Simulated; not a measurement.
PbO (P4/nmm): ε∞ along x against volume

The cell of PbO (P4/nmm) is scaled evenly and the response computed anew at each volume, on one mesh. The atoms keep their fractional positions. x, y and z are the Cartesian axes of the input cell.

The structure is tetragonal, space group P4/nmm (No. 129). Conventional cell: a = 3.990 Å, b = 3.990 Å, c = 5.010 Å, α = 90.00°, β = 90.00°, γ = 90.00°. Around Pb on site c lie 4 O at 2.33 Å. Around O on site a lie 4 Pb at 2.33 Å.

Method: PBE, independent particles, k-mesh 6×6×6 with interpolation inside its cells, Gaussian parameter 0.1 eV.

Launch of the response step: `dft run input.yaml --threads 4 --pin off --max-ram 8192MiB --backend cpu --events-out ev --progress --plain --runs-dir out`. The series took 3.9 min in all, on 4 threads of Intel(R) Xeon(R) Processor @ 2.50GHz (Skylake/Cascade Lake) (shared host).

| V/V₀ | V (Å³, primitive cell) | ε∞ along x |
| --- | --- | --- |
| 0.94 | 74.97 | 7.4522 |
| 0.96 | 76.57 | ? |
| 0.98 | 78.16 | 7.4041 |
| 1.00 | 79.76 | 7.3898 |
| 1.02 | 81.35 | 7.3806 |
| 1.04 | 82.95 | 7.3766 |
| 1.06 | 84.55 | 7.3775 |

For small changes the quantity should be close to linear in ln V.

Working, on the rows shown:

| x = ln(V/V₀) | y = ε∞ along x |
| --- | --- |
| -0.0618754 | 7.4522 |
| -0.0202027 | 7.4041 |
| 0 | 7.3898 |
| 0.0198026 | 7.3806 |
| 0.0392207 | 7.3766 |
| 0.0582689 | 7.3775 |

Means: x̄ = 0.005869, ȳ = 7.3968. Σ(x − x̄)(y − ȳ) = -0.005813, Σ(x − x̄)² = 0.009356. Slope = -0.005813 / 0.009356 = -0.6213; intercept = ȳ − slope · x̄ = 7.4004. The line misses the rows shown by up to 0.013, in a bent pattern, so a parabola y = c₀ + c₁x + c₂x² is fitted. The sums Σx = 0.035214138, Σx² = 0.009562389, Σx³ = 2.0795966e-05, Σx⁴ = 2.8872363e-05, Σy = 44.3808, Σxy = 0.2546589 and Σx²y = 0.070843207 in the three normal equations give c₀ = 7.3897, c₁ = -0.5961, c₂ = 6.68; the parabola misses the rows by at most 0.00032.

Question: Predict the last column of the withheld row from the fit.

Answer: At x = -0.040822 the parabola gives y = 7.4251. The run gave 7.4249, so the interpolation is off by 0.00022, 0.3 % of the range in the table.

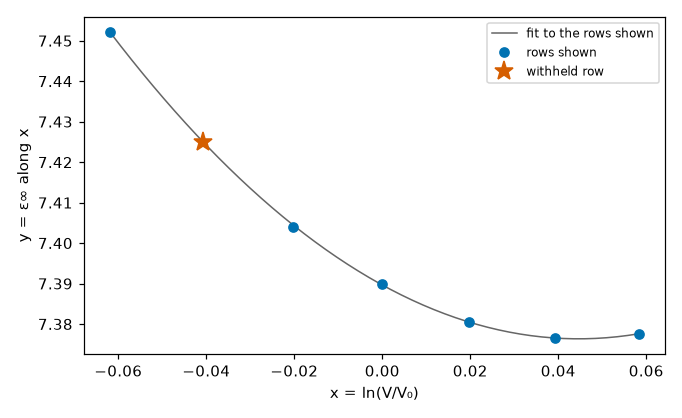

Between the rows on either side of x = 0 the slope is (7.3806 − 7.4041) / (0.019803 − (-0.020203)) = -0.5874. So d ln ε∞/d ln V = -0.08 at V₀: ε∞ hardly changes under slight compression. The cell comes from an older database entry, whose edges can be off by a per cent or so. Excitons are left out and so are local fields. Spin-orbit coupling is left out.
